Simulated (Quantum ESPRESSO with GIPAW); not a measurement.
# Why O(2) and O(3) differ in the NMR of Ca₃SiO₅

Ca₃SiO₅ in the hexagonal space group P6₃mc. GIPAW with PBEsol, as programmed for Quantum ESPRESSO, gave the shielding tensors, after the atoms had been relaxed in the given cell. The method adds up four parts: the currents of the core electrons, of the valence electrons as smooth waves, and two corrections for what these waves miss close to the nucleus, one diamagnetic and one paramagnetic.

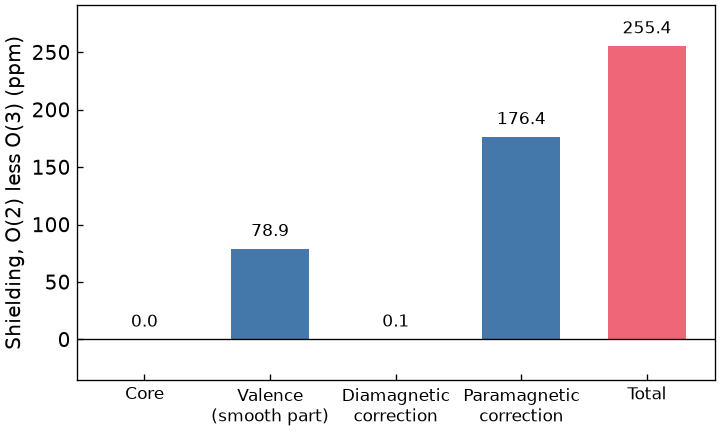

| site | neighbours | core | valence | diamagnetic corr. | paramagnetic corr. | shielding (ppm) |
| --- | --- | --- | --- | --- | --- | --- |
| O(3) | six Ca at 2.32 to 2.37 Å | 270.5 | −53.0 | 17.5 | −393.5 | −158.5 |
| O(1) | one Si and three Ca at 1.66 to 2.53 Å | 270.5 | 22.7 | 17.7 | −223.3 | 87.6 |
| O(2) | one Si and three Ca at 1.67 to 2.48 Å | 270.5 | 25.9 | 17.6 | −217.1 | 96.9 |

O(2) is shielded by 255.4 ppm more than O(3). Most of this, 176.4 ppm, comes from the paramagnetic correction. The core part is that of the free atom and so the same on both. The paramagnetic part depends on how easily the field mixes filled with empty states around the atom, which is where neighbours and bonds tell. Whether Ca₃SiO₅ takes this structure at room conditions isn't tested here.

Unless a measurement is named, the values are calculated.

Wall times in the study that this comes from, which may hold more runs than are used here (PBEsol, Ca3SiO5, 18 atoms, k-mesh 4×4×4, cutoff 55 Ry), all on 4 MPI ranks of Arm Neoverse V1, shared host:

| program | run | wall time |
| --- | --- | --- |
| Quantum ESPRESSO's pw.x | SCF | 8.4 min |
| Quantum ESPRESSO's gipaw.x | NMR shieldings | 57 min |

Each time is that of one step. Some steps read the files of earlier runs, which need not all be listed here.

[This study's Quantum ESPRESSO runs used a patched development version (8.0dev).]
